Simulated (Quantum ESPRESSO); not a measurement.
# The Ti K absorption edge of Ti₂C in polarised light

Ti₂C (space group R3̄m, No. 166), a = 3.081 Å and c = 14.441 Å. The absorbing Ti atom has three C at 2.11 Å as nearest neighbours. Quantum ESPRESSO's XSpectra gave the spectrum, with LDA and dipole transitions into the empty bands. One of the 12 atoms of the repeated cell carries a core hole, and the excited electron sits in the lowest empty state. The lines are broadened by a Lorentzian of 0.47 eV half width that widens to 1.75 eV at 25 eV.

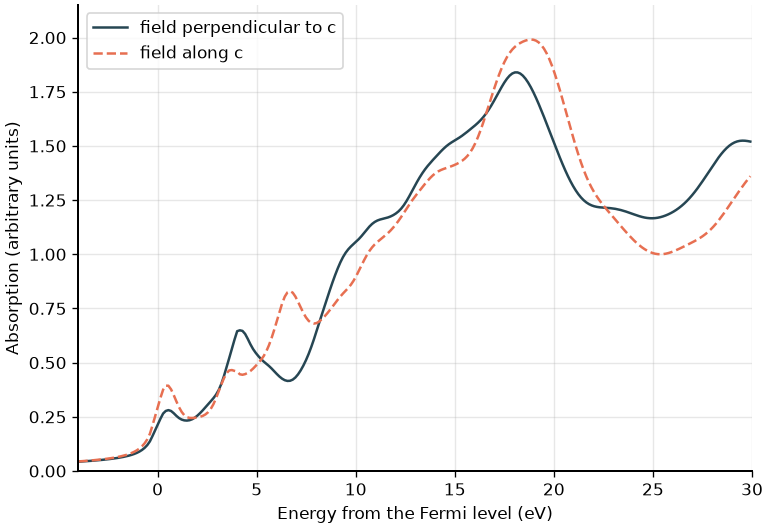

The highest maximum belongs to the field along c, at 18.8 eV; the curve for the field perpendicular to c peaks at 18.1 eV with 92 % of that height. At a K edge the field picks out the empty p states that point along it, so the difference shows how these are oriented. The curves are means over the equivalent atoms of the cell. Quadrupole transitions into the 3d states, which add to the pre-edge, are left out. Only 6.0 Å part a hole from its images, so a larger cell could change the shape somewhat. The structure is taken as given: this run doesn't tell whether it is the form that the compound takes at room conditions.

Unless a measurement is named, the values are calculated.

What the underlying runs cost (LDA, Ti2C, cutoff 40 Ry), all on 4 MPI ranks of Arm Neoverse V1, shared host:

| program | run | atoms | k-mesh | core hole | wall time |
| --- | --- | --- | --- | --- | --- |
| Quantum ESPRESSO's pw.x | SCF | 3 | 10×10×10 | – | 20 s |
| Quantum ESPRESSO's pw.x | SCF | 12 | 5×5×5 | XCH | 52 s |
| Quantum ESPRESSO's xspectra.x | absorption spectrum | 12 | 5×5×5 | XCH | 2.6 min |

Each time is that of one step. Some steps read the files of earlier runs, which need not all be listed here.

[This study's Quantum ESPRESSO runs used version 7.5.]
